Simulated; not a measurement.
# BaHfO₃: ε₂ with and without spin–orbit coupling

BaHfO₃ (space group P4mm, No. 99), with a = 4.170 Å and c = 4.170 Å. Both runs use PBE on 6 × 6 × 6 k-points, from independent transitions between the bands; one adds spin–orbit coupling. The plot shows ε₂.

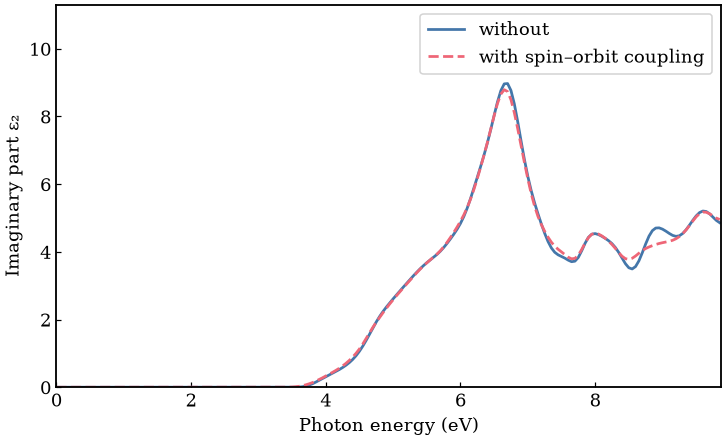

| run | smallest vertical gap (eV) | ε∞ | one peak of ε₂ (eV) |
| --- | --- | --- | --- |
| without | 3.77 | 4.83 | 6.7 |
| with spin–orbit coupling | 3.61 | 4.83 | 6.7 |

The coupling changes the smallest vertical gap by −0.16 eV. In the range drawn the two curves lie at most 5 % of the tallest peak apart. Small bumps can be left over from the k-mesh. The attraction between electron and hole is left out; it would move strength to lower energies. Local fields are left out. PBE as a rule gives too small a gap.

Whether BaHfO₃ takes this structure at room conditions isn't tested here.

Values given without a source come from calculations.

Run times and hardware (SCF and optical response, BaHfO3, 5 atoms, k-mesh 6×6×6, cutoff 420 eV, dense mesh 6×6×6), all on 4 threads of Arm Neoverse V2, shared host:

| level | wall time |
| --- | --- |
| PBE | 50 s |
| PBE, spin-orbit | 8.7 min |
